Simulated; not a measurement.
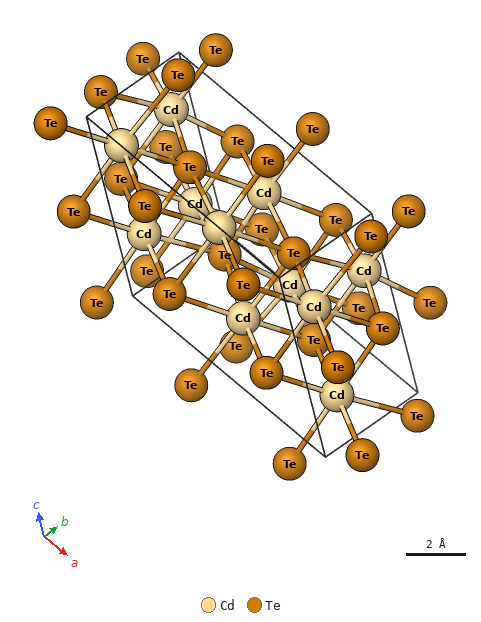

Fig. 1: The structure as given in the input (ball-and-stick view of the cell of the calculation, seen slightly off an axis; bonded neighbours outside the cell are drawn too).

Single-point calculation, with input and output: CdTe (part 1 of 2)

System: CdTe (P1, 16 atoms in the cell).
Method: DFT PBE, scalar-relativistic, plane waves, PAW, no spin polarisation.

The structure derives from a Materials Project entry. It belongs to a series of runs on one base structure; here: last frame at 450 K on a finer mesh. Figures and captions count atoms from 1; the log counts them from 0 in places.

Input:
```yaml
crystal:
  lattice:
    - [6.1182348903, -6.1197045904, 0.0]
    - [6.1182348903, 6.1197045904, 0.0]
    - [-6.1182348903, 0.0, 6.1351537027]
  atoms:
    - { symbol: Cd, position: [0.5000049953, 0.7559146233, 0.7531864674] }
    - { symbol: Cd, position: [0.5080999575, 0.2504340652, 0.7486286079] }
    - { symbol: Cd, position: [0.0053115736, 0.7884835708, 0.7607825717] }
    - { symbol: Cd, position: [0.0030138408, 0.2491261525, 0.75269799] }
    - { symbol: Cd, position: [0.516746063, 0.2454804425, 0.251882793] }
    - { symbol: Cd, position: [0.5167431722, 0.7531022791, 0.2543609785] }
    - { symbol: Cd, position: [0.0021410508, 0.2496270608, 0.2595613009] }
    - { symbol: Cd, position: [0.0216346967, 0.7594678747, 0.2570299246] }
    - { symbol: Te, position: [0.770596474, 0.5093403895, 0.7482657253] }
    - { symbol: Te, position: [0.7565167199, 0.9941423859, 0.7467140958] }
    - { symbol: Te, position: [0.2335867784, 0.506620319, 0.7458906083] }
    - { symbol: Te, position: [0.2474050255, 0.9836001669, 0.7301967773] }
    - { symbol: Te, position: [0.2937410272, 0.5337965889, 0.3034304361] }
    - { symbol: Te, position: [0.2415400256, 0.0091488221, 0.2252756769] }
    - { symbol: Te, position: [0.7490562316, 0.5191256725, 0.2409756566] }
    - { symbol: Te, position: [0.7465138977, 0.0109797044, 0.2390708195] }
basis:
  ecutwfc: 420
kpoints:
  mp_grid: { grid: [6, 6, 6] }
hamiltonian:
  xc: pbe
scf:
  occupations: { method: fermi_dirac, width: 0.05 }
output:
  forces: true
  stress: true
  eigenvalues: true
  populations: true
  write_density: true
  write_potential: true
  elf: true
  volumetric_format: npy
```

Hardware: 4 threads of AMD EPYC (Zen 5), 16 GiB of memory available, shared host.

Launched with:
```bash
dft run input.yaml --threads 4 --pin off --max-ram 9216MiB --backend cpu --events-out ev --progress --plain --runs-dir out
```

The program's output:
```
Engine: dft, x86_64-unknown-linux-gnu
Pseudopotentials: kind: paw
Pseudopotential: Cd, paw, valence charge 20, recommended cutoff 420 eV (normal), Cd.paw
Pseudopotential: Te, paw, valence charge 16, recommended cutoff 420 eV (normal), Te.paw
Functional definition: PBE
  parameter kappa = 0.804
  parameter beta = 0.06672455060314922
  exchange = pbe_x(kappa = kappa, mu = beta*pi^2/3)
  correlation = pbe_c(beta = beta)
Crystal: 16 atoms, lattice volume = 459.422 Å³
Basis set: ecut = 420 eV, 8985 PW (Γ), exchange–correlation on 120×120×120 points (8 copies of the dense FFT grid, shifted against one another)
Bands: 173, of which v1, the nominal top of the filled ones, is band 144 counted from 1 (143 counted from 0)
Symmetry: 1 space group operations
Space group: P1 (ITA 1), of the structure as read, at distance tolerance 7.7e-5 Å
k-points: 112 of 216 (time reversal used)
Non-local potential: Cd, projectors of the file, l = 0: 3, l = 1: 2, l = 2: 2, l = 3: 1
Non-local potential: Te, projectors of the file, l = 0: 2, l = 1: 2, l = 2: 2, l = 3: 2
PAW form: soft (Blöchl's): semilocal exchange-correlation on the pseudo side does not see the compensation charge
PAW one-centre angular grid: Cd, 590 points (default); XC on 64 Gauss nodes
PAW one-centre angular grid: Te, 590 points (default); XC on 64 Gauss nodes
Initial density: superposition of atomic densities (neutral atoms: chi_scale 0, normalization atom), corrected by the library's trained network
Initial wavefunctions: pseudopotential atomic-orbital guess
Functional: x = pbe(κ = 0.804, μ = 0.2195149727645171), c = pbe(β = 0.06672455060314922)
SCF iter   1: F=—  HF=-121879.299747 eV  |F-HF|=—  |Δ(HF+E_count)|=         —  Δρ=1.32e-3  dr2=1.76e-2  ethr=1.77e-3  ⟨swp⟩=6.0  Hψ=68420  notcnv=0  defer=846
preconditioner: auto → LDOS  [metal: Δε(μ)=0.004 eV  Ē_g=11.069 eV  σ=0.050 eV  W_gap=0.02  n_scr=136 (ndim 8)  ℏωp=20.8 eV  f_vac=0.031  D(μ)=7.32/eV (n_scr^D=26)  β→1.0]
SCF iter   2: F=—  HF=-121879.299215 eV  |F-HF|=—  |Δ(HF+E_count)|=   5.33e-4  Δρ=4.39e-4  dr2=1.30e-3  ethr=6.11e-6  ⟨swp⟩=2.9  Hψ=34238  notcnv=0  defer=2053
SCF iter   3: F=—  HF=-121879.299258 eV  |F-HF|=—  |Δ(HF+E_count)|=   4.35e-5  Δρ=3.29e-4  dr2=7.86e-4  ethr=4.50e-7  ⟨swp⟩=2.2  Hψ=32495  notcnv=0  defer=2053
SCF iter   4: F=—  HF=-121879.299023 eV  |F-HF|=—  |Δ(HF+E_count)|=   2.35e-4  Δρ=4.67e-5  dr2=2.32e-5  ethr=2.73e-7  ⟨swp⟩=2.0  Hψ=29682  notcnv=0  defer=2053
SCF iter   5: F=—  HF=-121879.299346 eV  |F-HF|=—  |Δ(HF+E_count)|=   3.23e-4  Δρ=1.99e-5  dr2=4.34e-6  ethr=8.04e-9  ⟨swp⟩=3.0  Hψ=29933  notcnv=0  defer=2053
SCF iter   6: F=—  HF=-121879.299345 eV  |F-HF|=—  |Δ(HF+E_count)|=   6.42e-7  Δρ=6.50e-6  dr2=5.30e-7  ethr=1.51e-9  ⟨swp⟩=2.0  Hψ=29690  notcnv=0  defer=2053
SCF iter   7: F=-121879.299345 eV  HF=-121879.299345 eV  |F-HF|=3.41e-8  |Δ(HF+E_count)|=   7.81e-8  Δρ=2.10e-6  dr2=4.49e-8  ethr=3.47e-11  ⟨swp⟩=16.7  Hψ=155695  notcnv=0
SCF 1 converged in 7 iterations: F = -121879.299345 eV  dr2 = 4.49e-8
  greatest PAW one-centre occupation: 1.000 electrons in one spin orbital (limit 2), on the Cd atom at site 2 (counted from 0), in its partial waves of l = 0
```

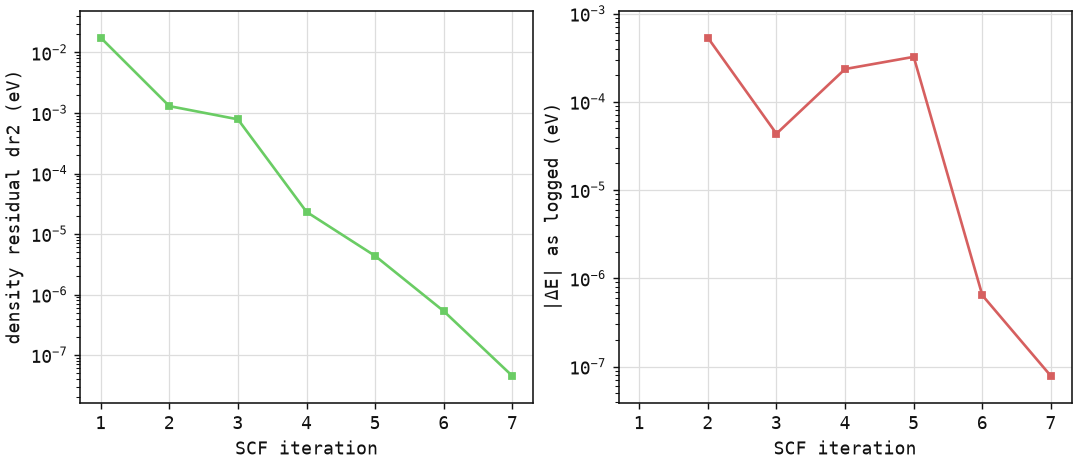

Fig. 2: Convergence of the self-consistent field: density residual dr2 and size of the energy change against the SCF iteration. The residual falls at every step.

```
SCF converged after 7 iterations
Free energy (F): -121879.299345 eV
Harris-Foulkes:  -121879.299345 eV  (|F-HF|=3.41e-8)
Internal energy: -121879.241185 eV  (E = F + TS)
E sigma→0 (E₀):  -121879.270265 eV
Entropy (-TS):   -0.058160 eV (-3.635 meV/atom)
Fermi energy:    9.944271 eV
--- Per-component energies (eV) ---
  E_band       = -5659.531858
  E_kinetic    = 5481.409989
  E_local      = -37154.232228  (includes V_loc(G=0)·N_el)
  E_nonlocal   = -2212.707980
  E_hartree    = 19098.890212
  E_xc         = -2406.090963
  E_vxc        = -2603.487007  (∫ρ·V_xc dr)
  E_paw        = -69968.789810  (= ΣΔE_a)
  E_vpaw       = -7368.293713  (= ΣTr[D̂ρ^β])
  E_aug_tail   = -0.001406  (compensation charges beyond the density's cutoff)
  E_ewald      = -34717.719000
  E_smearing   = -0.058160  (= −TS)
  E_closure    = -0.000000  (closes the sum)
  Σ components = -121879.299345   (vs F -121879.299345, Δ=0.00e0)
--- Forces (eV/Å), atoms counted from 1 ---
  atom   1  Cd    -0.19167351    -0.32402529     0.57429631
  atom   2  Cd     0.18954430     0.25485431     0.03165056
  atom   3  Cd    -0.39805128    -0.75455577    -0.40655815
  atom   4  Cd     0.07403054     0.05147094     0.07987545
  atom   5  Cd     0.18994672     0.49204629     0.08592858
  atom   6  Cd    -0.10917610     0.35744282    -0.13516421
  atom   7  Cd     0.39356281     0.13352932     0.01666359
  atom   8  Cd    -0.05389609    -0.07843279    -0.35618454
  atom   9  Te    -0.40652651    -0.06994817     0.23791832
  atom  10  Te     0.49190370     0.87574056     0.15116280
  atom  11  Te    -0.10323338    -0.31215986     0.11437972
  atom  12  Te     0.57444466     0.59624579     0.23899711
  atom  13  Te    -0.16179557    -0.13352722    -0.95125447
  atom  14  Te    -0.17160683    -0.26996009     0.76216236
  atom  15  Te    -0.04800873    -0.51701451    -0.26237252
  atom  16  Te    -0.26946677    -0.30170826    -0.18151823
  max |Σ_I F_I| component: 1.73e-5 eV/Å
--- Stress (GPa, compression-positive) ---
        0.574561      -0.172151       0.041267
       -0.172151       1.322181      -0.040574
        0.041267      -0.040574       1.062141
  P = ⅓ Tr σ = 0.9863 GPa (9.863 kbar)
--- Band table (eV; the first three rows and the last of 112) ---
  k-point 0: bands = ["-92.4830", "-92.4528", "-92.4234", "-92.4169", "-92.4024", "-92.4020", "-92.3964", "-92.3615", "-53.5502", "-53.5456", "-53.5421", "-53.5193", "-53.5179", "-53.5141", "-53.5102", "-53.4868", "-53.4781", "-53.4764", "-53.4757", "-53.4728", "-53.4706", "-53.4699", "-53.4695", "-53.4663", "-53.4651", "-53.4628", "-53.4615", "-53.4550", "-53.4544", "-53.4292", "-53.4247", "-53.4202", "-26.3799", "-26.3746", "-26.3713", "-26.3670", "-26.3665", "-26.3645", "-26.3568", "-26.3561",
      "-26.3536", "-26.3499", "-26.3459", "-26.3419", "-26.3398", "-26.3396", "-26.3359", "-26.2756", "-26.2740", "-26.2683", "-26.2619", "-26.2607", "-26.2583", "-26.2548", "-26.2547", "-26.2331", "-26.2297", "-26.1960", "-26.1897", "-26.1841", "-26.1784", "-26.1765", "-26.1734", "-26.1731", "-26.1612", "-26.1576", "-26.1573", "-26.1564", "-26.1529", "-26.1473", "-26.1463", "-26.1442", "-1.7003", "-0.9637", "-0.9433", "-0.8724", "-0.6619", "-0.5873", "-0.5448", "-0.4774",
      "1.4105", "1.4328", "1.4551", "1.4666", "1.4676", "1.4897", "1.4951", "1.4997", "1.5267", "1.5434", "1.5544", "1.5825", "1.5875", "1.6133", "1.6220", "1.6240", "1.6344", "1.6382", "1.6540", "1.6642", "1.6662", "1.6729", "1.6879", "1.7142", "1.7167", "1.7225", "1.7361", "1.7389", "1.7426", "1.7466", "1.7565", "1.7674", "1.7712", "1.7862", "1.8020", "1.8074", "1.8098", "2.4167", "2.4199", "2.4288",
      "4.7622", "4.8052", "4.8235", "4.8518", "5.8893", "5.9066", "5.9164", "7.7391", "7.7560", "7.8377", "7.8584", "7.9082", "7.9231", "8.4920", "8.7540", "8.7984", "9.4386", "9.4836", "9.4985", "9.7998", "9.8199", "9.8513", "9.8849", "9.8888", "9.9154", "9.9509", "10.0732", "10.2306", "12.6190", "12.6420", "12.6978", "12.7190", "13.7151", "13.7693", "13.8394", "13.9152", "13.9441", "13.9570", "13.9745", "14.0207",
      "14.1408", "14.2350", "14.3690", "14.5950", "14.6932", "14.8039", "14.9389", "16.9394", "16.9909", "17.0094", "17.5850", "17.6279", "17.6840"]
  k-point 1: bands = ["-92.4830", "-92.4528", "-92.4234", "-92.4169", "-92.4024", "-92.4020", "-92.3964", "-92.3615", "-53.5502", "-53.5456", "-53.5421", "-53.5193", "-53.5179", "-53.5141", "-53.5102", "-53.4868", "-53.4781", "-53.4764", "-53.4757", "-53.4728", "-53.4706", "-53.4699", "-53.4695", "-53.4663", "-53.4651", "-53.4628", "-53.4615", "-53.4550", "-53.4544", "-53.4292", "-53.4247", "-53.4202", "-26.3799", "-26.3746", "-26.3713", "-26.3670", "-26.3665", "-26.3645", "-26.3568", "-26.3561",
      "-26.3536", "-26.3499", "-26.3459", "-26.3419", "-26.3398", "-26.3396", "-26.3359", "-26.2756", "-26.2740", "-26.2683", "-26.2619", "-26.2607", "-26.2583", "-26.2548", "-26.2547", "-26.2331", "-26.2297", "-26.1960", "-26.1897", "-26.1841", "-26.1784", "-26.1765", "-26.1734", "-26.1731", "-26.1612", "-26.1576", "-26.1573", "-26.1564", "-26.1529", "-26.1473", "-26.1463", "-26.1442", "-1.6333", "-0.9747", "-0.9335", "-0.8731", "-0.6998", "-0.6290", "-0.5821", "-0.5042",
      "1.4363", "1.4408", "1.4671", "1.4734", "1.4815", "1.5126", "1.5326", "1.5413", "1.5481", "1.5550", "1.5631", "1.5872", "1.6087", "1.6137", "1.6218", "1.6284", "1.6361", "1.6424", "1.6516", "1.6536", "1.6621", "1.6724", "1.6805", "1.7059", "1.7206", "1.7212", "1.7366", "1.7404", "1.7448", "1.7521", "1.7549", "1.7579", "1.7607", "1.7861", "1.7981", "1.8005", "1.8038", "2.2105", "2.3828", "2.3964",
      "4.9040", "4.9189", "4.9724", "5.0522", "5.9877", "5.9981", "6.1602", "7.1635", "7.2164", "7.7155", "7.7726", "7.9671", "8.0209", "8.5462", "8.7515", "9.0930", "9.2343", "9.2952", "9.3076", "9.4100", "9.4710", "9.6631", "9.7943", "9.8285", "9.8729", "9.9376", "9.9742", "11.2725", "12.9091", "12.9413", "13.0345", "13.0506", "13.2705", "13.3054", "13.4674", "13.4967", "14.0090", "14.1007", "14.1970", "14.2488",
      "14.3381", "14.5102", "14.6289", "15.4561", "15.6688", "15.7703", "15.8216", "16.1767", "16.3990", "16.8493", "16.9263", "17.7948", "17.8939"]
```

The PBE single point behind this (16 atoms in its input) took 1.8 min of wall time on 4 threads of AMD EPYC 9R45 (Zen 5). The machine was shared with other jobs. The program was a development build.
